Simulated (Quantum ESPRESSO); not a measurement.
# Structure of BN

BN in the orthorhombic space group Fmm2, with a = 2.490 Å, b = 6.495 Å and c = 4.306 Å. This is the relaxed structure, by LDA in Quantum ESPRESSO.

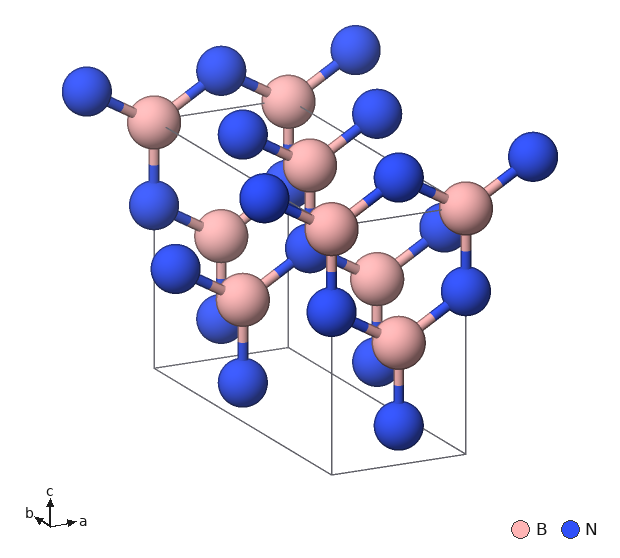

Thin lines mark the conventional cell. Atoms beyond the cell are drawn where they complete the neighbours of those inside.

Each B has three N neighbours, 1.44 Å away, in a flat triangle. Each N is bound to three B. The bonds drawn link the atoms into layers; none run from one layer to the next.

The conventional cell holds 4 formula units in 69.7 Å³, which makes a density of 2.37 g/cm³. BN normally takes another structure (P6₃/mmc).

Run time: 2.8 min on 4 MPI ranks of Arm Neoverse V2, shared host (Quantum ESPRESSO's pw.x, cell relaxation, LDA, BN, 2 atoms, k-mesh 10×10×10, cutoff 84 Ry).

[This study's Quantum ESPRESSO runs used version 7.5.]
